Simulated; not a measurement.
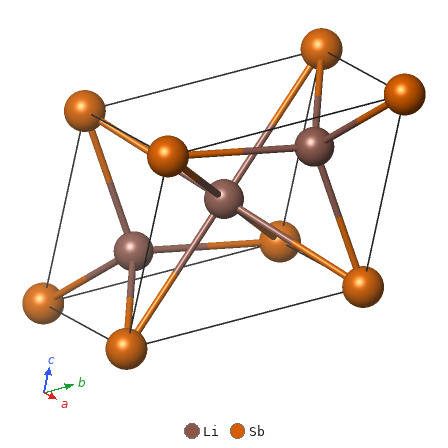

System: Li₃Sb, space group Fm-3m (No. 225). The picture shows the cell.

Starting cell:
```
CELL_PARAMETERS angstrom
0.00000 3.27146 3.27146
3.27146 0.00000 3.27146
3.27146 3.27146 0.00000
ATOMIC_POSITIONS crystal
Li 0.25000 0.25000 0.25000
Li 0.75000 0.75000 0.75000
Li 0.50000 0.50000 0.50000
Sb 0.00000 0.00000 0.00000
```

Computed with an electronic-structure code: Born effective charges by linear response at the zone centre, in units of the proton charge, Cartesian axes of the given cell; DFT, PBE, plane waves, PAW. Level: PBE, no spin polarisation.

```csv
setting,value
periodic directions,3
potentials,PAW
wave cutoff,420 eV
k mesh,6×6×6
```

Describe the result: the mean Born effective charge of each atom. The cases: Li 1; Li 2; Li 3; Sb.

The largest in size is that of Sb, −2.89 e, and the charges add up to 0.00 e. The charges are isotropic.

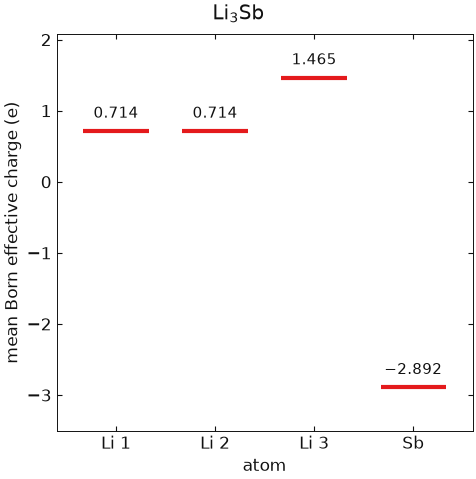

Timing: the run behind this (4 atoms in its input) needed 16 s of wall time on 2 threads of Arm Neoverse V2. Launch command: `dft run input.yaml --threads 2 --pin off --max-ram 2211MiB --backend cpu --events-out ev --progress --plain --runs-dir out`. The host was shared, and the program was a development build.
